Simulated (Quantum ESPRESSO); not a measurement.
Band-structure run, with input and output: TaMoB₂

- system: TaMoB₂ (Amm2, 4 atoms in the cell)
- method: Kohn-Sham DFT of a periodic cell, r2SCAN, SG15 PBE 1.2, no spin polarisation (Quantum ESPRESSO 7.5)

The structure derives from a Materials Project entry.

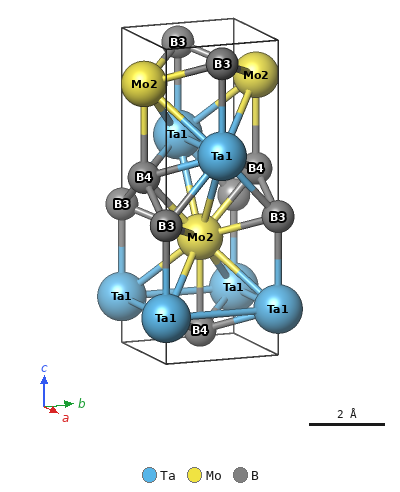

The structure as given in the input (ball-and-stick view of the cell 2 times as large as that of the calculation, set on its symmetry axes, seen slightly off an axis; atoms are numbered from 1 in the order of the input). An atom can appear more than once, as a periodic image.

### The input
```
&CONTROL
  calculation = 'scf'
  prefix = 'pwscf'
  outdir = './tmp'
  pseudo_dir = './pseudo'
  tprnfor = .true.
  tstress = .true.
  disk_io = 'low'
/
&SYSTEM
  ibrav = 0
  celldm(1) = 8
  nat = 4
  ntyp = 3
  ecutwfc = 75
  nbnd = 33
  input_dft = 'r2scan'
  occupations = 'smearing'
  smearing = 'fd'
  degauss = 0.00367493
  nosym = .true.
/
&ELECTRONS
  conv_thr = 1d-08
  electron_maxstep = 120
  mixing_beta = 0.5
/
ATOMIC_SPECIES
Ta   180.9479 Ta_ONCV_PBE-1.2.upf
Mo    95.9500 Mo_ONCV_PBE-1.2.upf
B     10.8100 B_ONCV_PBE-1.2.upf
CELL_PARAMETERS alat
  0.7374767010168   0.0000000000000   0.0000000000000
  0.0000000000000   0.3806863766039   1.0120555297272
  0.0000000000000  -0.3806863766039   1.0120555297272
ATOMIC_POSITIONS crystal
Ta     0.0000000000    0.1459967600    0.1459967600
Mo     0.5000000000    0.8556531400    0.8556531400
B      0.0000000000    0.4397180100    0.4397180100
B      0.5000000000    0.5586320900    0.5586320900
K_POINTS automatic
6 6 6 0 0 0
```

### File bands.in
```
&CONTROL
  calculation = 'bands'
  prefix = 'pwscf'
  outdir = './tmp'
  pseudo_dir = './pseudo'
  disk_io = 'low'
  verbosity = 'high'
/
&SYSTEM
  ibrav = 0
  celldm(1) = 8
  nat = 4
  ntyp = 3
  ecutwfc = 75
  nbnd = 33
  input_dft = 'r2scan'
  occupations = 'smearing'
  smearing = 'fd'
  degauss = 0.00367493
  nosym = .true.
/
&ELECTRONS
  conv_thr = 1d-08
  electron_maxstep = 120
  mixing_beta = 0.5
  diago_full_acc = .true.
  startingwfc = 'random'
/
ATOMIC_SPECIES
Ta   180.9479 Ta_ONCV_PBE-1.2.upf
Mo    95.9500 Mo_ONCV_PBE-1.2.upf
B     10.8100 B_ONCV_PBE-1.2.upf
CELL_PARAMETERS alat
  0.7374767010168   0.0000000000000   0.0000000000000
  0.0000000000000   0.3806863766039   1.0120555297272
  0.0000000000000  -0.3806863766039   1.0120555297272
ATOMIC_POSITIONS crystal
Ta     0.0000000000    0.1459967600    0.1459967600
Mo     0.5000000000    0.8556531400    0.8556531400
B      0.0000000000    0.4397180100    0.4397180100
B      0.5000000000    0.5586320900    0.5586320900
K_POINTS crystal
60
 0.0000000000  0.0000000000  0.0000000000 1
 0.0000000000  0.0475620866 -0.0475620866 1
 0.0000000000  0.0951241732 -0.0951241732 1
 0.0000000000  0.1426862598 -0.1426862598 1
 0.0000000000  0.1902483463 -0.1902483463 1
 0.0000000000  0.2378104329 -0.2378104329 1
 0.0000000000  0.2853725195 -0.2853725195 1
 0.0000000000  0.0000000000 -0.5000000000 1
-0.1000000000  0.0000000000 -0.5000000000 1
-0.2000000000  0.0000000000 -0.5000000000 1
-0.3000000000  0.0000000000 -0.5000000000 1
-0.4000000000  0.0000000000 -0.5000000000 1
-0.5000000000  0.0000000000 -0.5000000000 1
-0.5000000000  0.2853725195 -0.2853725195 1
-0.5000000000  0.2378104329 -0.2378104329 1
-0.5000000000  0.1902483463 -0.1902483463 1
-0.5000000000  0.1426862598 -0.1426862598 1
-0.5000000000  0.0951241732 -0.0951241732 1
-0.5000000000  0.0475620866 -0.0475620866 1
-0.5000000000  0.0000000000  0.0000000000 1
-0.4166666667  0.0000000000  0.0000000000 1
-0.3333333333  0.0000000000  0.0000000000 1
-0.2500000000  0.0000000000  0.0000000000 1
-0.1666666667  0.0000000000  0.0000000000 1
-0.0833333333  0.0000000000  0.0000000000 1
 0.0000000000  0.0000000000  0.0000000000 1
 0.0000000000 -0.1250000000 -0.1250000000 1
 0.0000000000 -0.2500000000 -0.2500000000 1
 0.0000000000 -0.3750000000 -0.3750000000 1
 0.0000000000 -0.5000000000 -0.5000000000 1
 0.0000000000 -0.4570745039 -0.5429254961 1
 0.0000000000 -0.4141490078 -0.5858509922 1
 0.0000000000 -0.3712235117 -0.6287764883 1
 0.0000000000 -0.3282980156 -0.6717019844 1
 0.0000000000 -0.2853725195 -0.7146274805 1
-0.0833333333 -0.2853725195 -0.7146274805 1
-0.1666666667 -0.2853725195 -0.7146274805 1
-0.2500000000 -0.2853725195 -0.7146274805 1
-0.3333333333 -0.2853725195 -0.7146274805 1
-0.4166666667 -0.2853725195 -0.7146274805 1
-0.5000000000 -0.2853725195 -0.7146274805 1
-0.5000000000 -0.3282980156 -0.6717019844 1
-0.5000000000 -0.3712235117 -0.6287764883 1
-0.5000000000 -0.4141490078 -0.5858509922 1
-0.5000000000 -0.4570745039 -0.5429254961 1
-0.5000000000 -0.5000000000 -0.5000000000 1
-0.4375000000 -0.5000000000 -0.5000000000 1
-0.3750000000 -0.5000000000 -0.5000000000 1
-0.3125000000 -0.5000000000 -0.5000000000 1
-0.2500000000 -0.5000000000 -0.5000000000 1
-0.1875000000 -0.5000000000 -0.5000000000 1
-0.1250000000 -0.5000000000 -0.5000000000 1
-0.0625000000 -0.5000000000 -0.5000000000 1
 0.0000000000 -0.5000000000 -0.5000000000 1
-0.5000000000  0.0000000000  0.0000000000 1
-0.5000000000 -0.1000000000 -0.1000000000 1
-0.5000000000 -0.2000000000 -0.2000000000 1
-0.5000000000 -0.3000000000 -0.3000000000 1
-0.5000000000 -0.4000000000 -0.4000000000 1
-0.5000000000 -0.5000000000 -0.5000000000 1
```

Machine: 4 threads of Arm Neoverse V1, 24 GiB of memory available, shared host.

Command:
```bash
OMP_NUM_THREADS=1 mpirun -n 4 pw.x -nk 4 -in pw.in > pw.out
OMP_NUM_THREADS=1 mpirun -n 4 pw.x -nk 4 -in bands.in > bands.out
```

### What the program printed
```
This program is part of the open-source Quantum ESPRESSO suite
     for quantum simulation of materials; please cite
         "P. Giannozzi et al., J. Phys.:Condens. Matter 21 395502 (2009);
         "P. Giannozzi et al., J. Phys.:Condens. Matter 29 465901 (2017);
         "P. Giannozzi et al., J. Chem. Phys. 152 154105 (2020);
          URL
     in publications or presentations arising from this work. More details at

     IMPORTANT: XC functional enforced from input :
     Exchange-correlation= R2SCAN
                           (   0   0   0   0   0 497 498)
     Any further DFT definition will be discarded
     Please, verify this is what you really want

     K-points division:     npool     =       4
     Subspace diagonalization in iterative solution of the eigenvalue problem:
     a serial algorithm will be used

     G-vector sticks info
     --------------------
     sticks:   dense  smooth     PW     G-vecs:    dense   smooth      PW
     Sum        1223    1223    377                25585    25585    4407

     Using Slab Decomposition

     bravais-lattice index     =            0
     lattice parameter (alat)  =       8.0000  a.u.
     unit-cell volume          =     290.9511 (a.u.)^3
     number of atoms/cell      =            4
     number of atomic types    =            3
     number of electrons       =        47.00
     number of Kohn-Sham states=           33
     kinetic-energy cutoff     =      75.0000  Ry
     charge density cutoff     =     300.0000  Ry
     scf convergence threshold =      1.0E-08
     mixing beta               =       0.5000
     number of iterations used =            8  plain     mixing
     Exchange-correlation= R2SCAN
                           (   0   0   0   0   0 497 498)

     celldm(1)=   8.000000  celldm(2)=   0.000000  celldm(3)=   0.000000
     celldm(4)=   0.000000  celldm(5)=   0.000000  celldm(6)=   0.000000

     crystal axes: (cart. coord. in units of alat)
               a(1) = (   0.737477   0.000000   0.000000 )
               a(2) = (   0.000000   0.380686   1.012056 )
               a(3) = (   0.000000  -0.380686   1.012056 )

     reciprocal axes: (cart. coord. in units 2 pi/alat)
               b(1) = (  1.355975  0.000000 -0.000000 )
               b(2) = ( -0.000000  1.313417  0.494044 )
               b(3) = (  0.000000 -1.313417  0.494044 )

     PseudoPot. # 1 for Ta read from file:
     Ta_ONCV_PBE-1.2.upf
     Pseudo is Norm-conserving, Zval = 27.0
     Generated using ONCVPSP code by D. R. Hamann
     Using radial grid of  602 points,  8 beta functions with:
                l(1) =   0
                l(2) =   0
                l(3) =   1
                l(4) =   1
                l(5) =   2
                l(6) =   2
                l(7) =   3
                l(8) =   3

     PseudoPot. # 2 for Mo read from file:
     Mo_ONCV_PBE-1.2.upf
     Pseudo is Norm-conserving, Zval = 14.0
     Generated using ONCVPSP code by D. R. Hamann
     Using radial grid of  602 points,  6 beta functions with:
                l(1) =   0
                l(2) =   0
                l(3) =   1
                l(4) =   1
                l(5) =   2
                l(6) =   2

     PseudoPot. # 3 for B  read from file:
     B_ONCV_PBE-1.2.upf
     Pseudo is Norm-conserving, Zval =  3.0
     Generated using ONCVPSP code by D. R. Hamann
     Using radial grid of  602 points,  4 beta functions with:
                l(1) =   0
                l(2) =   0
                l(3) =   1
                l(4) =   1

     atomic species   valence    mass     pseudopotential
     Ta               27.00   180.94790     Ta( 1.00)
     Mo               14.00    95.95000     Mo( 1.00)
     B                 3.00    10.81000     B ( 1.00)

     No symmetry found

   Cartesian axes

     site n.     atom                  positions (alat units)
         1        Ta     tau(   1) = (   0.0000000   0.0000000   0.2955137  )
         2        Mo     tau(   2) = (   0.3687384  -0.0000000   1.7319370  )
         3        B      tau(   3) = (   0.0000000  -0.0000000   0.8900381  )
         4        B      tau(   4) = (   0.3687384   0.0000000   1.1307334  )

     number of k points=   112  Fermi-Dirac smearing, width (Ry)=  0.0037

     Number of k-points >= 100: set verbosity='high' to print them.

     Dense  grid:    25585 G-vectors     FFT dimensions: (  36,  48,  48)

     WARNING: libxc functional with ID  497 depends
      on external parameters: check the user_guide of
      QE if you need to modify them or to check their
      default values.

     WARNING: libxc functional with ID  498 depends
      on external parameters: check the user_guide of
      QE if you need to modify them or to check their
      default values.

     Initial potential from superposition of free atoms

     starting charge      46.7857, renormalised to      47.0000
     Starting wfcs are random

     Self-consistent Calculation

     iteration #  1     ecut=    75.00 Ry     beta= 0.50
     Davidson diagonalization with overlap
     ethr =  1.00E-02,  avg # of iterations = 10.7

     total energy              =    -643.69508241 Ry
     estimated scf accuracy    <      59.29895150 Ry

     iteration #  2     ecut=    75.00 Ry     beta= 0.50
     Davidson diagonalization with overlap
     ethr =  1.00E-02,  avg # of iterations =  1.0

     total energy              =    -643.97387414 Ry
     estimated scf accuracy    <      18.77020450 Ry

     iteration #  3     ecut=    75.00 Ry     beta= 0.50
     Davidson diagonalization with overlap
     ethr =  1.00E-02,  avg # of iterations =  1.1

     total energy              =    -643.74731237 Ry
     estimated scf accuracy    <       2.77872939 Ry

     iteration #  4     ecut=    75.00 Ry     beta= 0.50
     Davidson diagonalization with overlap
     ethr =  5.91E-03,  avg # of iterations =  1.5

     total energy              =    -644.02298888 Ry
     estimated scf accuracy    <       0.69869745 Ry

     iteration #  5     ecut=    75.00 Ry     beta= 0.50
     Davidson diagonalization with overlap
     ethr =  1.49E-03,  avg # of iterations =  1.0

     total energy              =    -644.08688374 Ry
     estimated scf accuracy    <       0.09329346 Ry

     iteration #  6     ecut=    75.00 Ry     beta= 0.50
     Davidson diagonalization with overlap
     ethr =  1.98E-04,  avg # of iterations =  1.3

     total energy              =    -644.09283670 Ry
     estimated scf accuracy    <       0.00401412 Ry

     iteration #  7     ecut=    75.00 Ry     beta= 0.50
     Davidson diagonalization with overlap
     ethr =  8.54E-06,  avg # of iterations =  4.7

     total energy              =    -644.09299759 Ry
     estimated scf accuracy    <       0.00107388 Ry

     iteration #  8     ecut=    75.00 Ry     beta= 0.50
     Davidson diagonalization with overlap
     ethr =  2.28E-06,  avg # of iterations =  1.9

     total energy              =    -644.09301784 Ry
     estimated scf accuracy    <       0.00005379 Ry

     iteration #  9     ecut=    75.00 Ry     beta= 0.50
     Davidson diagonalization with overlap
     ethr =  1.14E-07,  avg # of iterations =  1.6

     total energy              =    -644.09302143 Ry
     estimated scf accuracy    <       0.00000107 Ry

     iteration # 10     ecut=    75.00 Ry     beta= 0.50
     Davidson diagonalization with overlap
     ethr =  2.28E-09,  avg # of iterations =  3.2

     total energy              =    -644.09302162 Ry
     estimated scf accuracy    <       0.00000052 Ry

     iteration # 11     ecut=    75.00 Ry     beta= 0.50
     Davidson diagonalization with overlap
     ethr =  1.11E-09,  avg # of iterations =  1.0

     total energy              =    -644.09302163 Ry
     estimated scf accuracy    <       0.00000002 Ry

     iteration # 12     ecut=    75.00 Ry     beta= 0.50
     Davidson diagonalization with overlap
     ethr =  4.48E-11,  avg # of iterations =  2.2

     End of self-consistent calculation

     Number of k-points >= 100: set verbosity='high' to print the bands.

     the Fermi energy is    24.1841 ev

!    total energy              =    -644.09302163 Ry
     estimated scf accuracy    <          1.5E-09 Ry
     smearing contrib. (-TS)   =      -0.00108459 Ry
     internal energy E=F+TS    =    -644.09193704 Ry

     The total energy is F=E-TS. E is the sum of the following terms:
     one-electron contribution =    -201.91885049 Ry
     hartree contribution      =     144.83796096 Ry
     xc contribution           =     -59.66507903 Ry
     ewald contribution        =    -527.34596848 Ry

     convergence has been achieved in  12 iterations

     Forces acting on atoms (cartesian axes, Ry/au):

     atom    1 type  1   force =    -0.00000097    0.00000605   -0.00355511
     atom    2 type  2   force =     0.00000029   -0.00000201   -0.00265093
     atom    3 type  3   force =     0.00000032   -0.00000215   -0.00177298
     atom    4 type  3   force =     0.00000036   -0.00000189    0.00797903

     Total force =     0.009299     Total SCF correction =     0.000094

     Computing stress (Cartesian axis) and pressure

          total   stress  (Ry/bohr**3)                   (kbar)     P=      -66.15
  -0.00041328   0.00000000  -0.00000000          -60.80        0.00       -0.00
   0.00000000  -0.00038144  -0.00000001            0.00      -56.11       -0.00
  -0.00000000  -0.00000001  -0.00055422           -0.00       -0.00      -81.53

=------------------------------------------------------------------------------=
   JOB DONE.
=------------------------------------------------------------------------------=
```

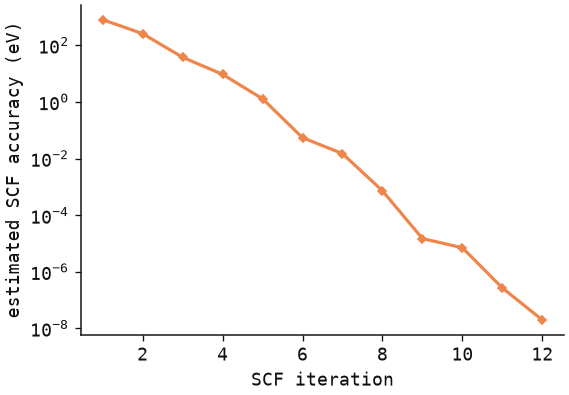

Convergence of the self-consistent field: estimated SCF accuracy against the iteration. The field takes 12 iterations in all.

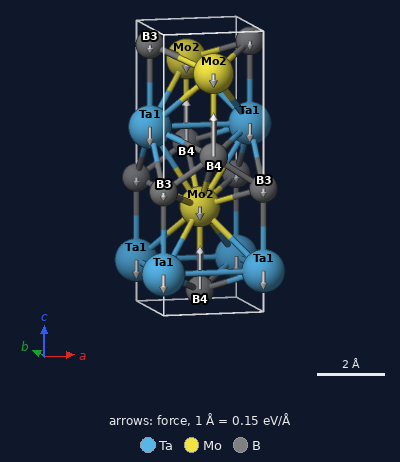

Forces on the atoms as white arrows (ball-and-stick view of the cell 2 times as large as that of the calculation, set on its symmetry axes, seen slightly off an axis; atoms are numbered from 1 in the order of the input). The largest act on B4 (0.21 eV/Å); Ta1 (0.09 eV/Å); Mo2 (0.07 eV/Å). The geometry is not a stationary point of this energy.

### Summary

- outcome: converged
- space group (tolerance 0.01 Å): Amm2 (38)
- electrons treated: 47
- free energy: −8763.3320 eV
- Fermi energy: 24.184 eV
- gap on the k-point mesh: none (metallic)
- pressure: −6.61 GPa
- largest force (length of the vector): 0.205 eV/Å
- wall time: 5.1 min (CPU time 20 min)
- peak memory: 0.52 GiB

### Notes

Further notes kept with the run: potentials made for another functional. Points of doubt noted for this run: coarse mesh; potentials made for another functional. Spin–orbit coupling is left out, which matters for Ta. The cell is under a tension of 6.6 GPa at this level, so it is not at its equilibrium volume.
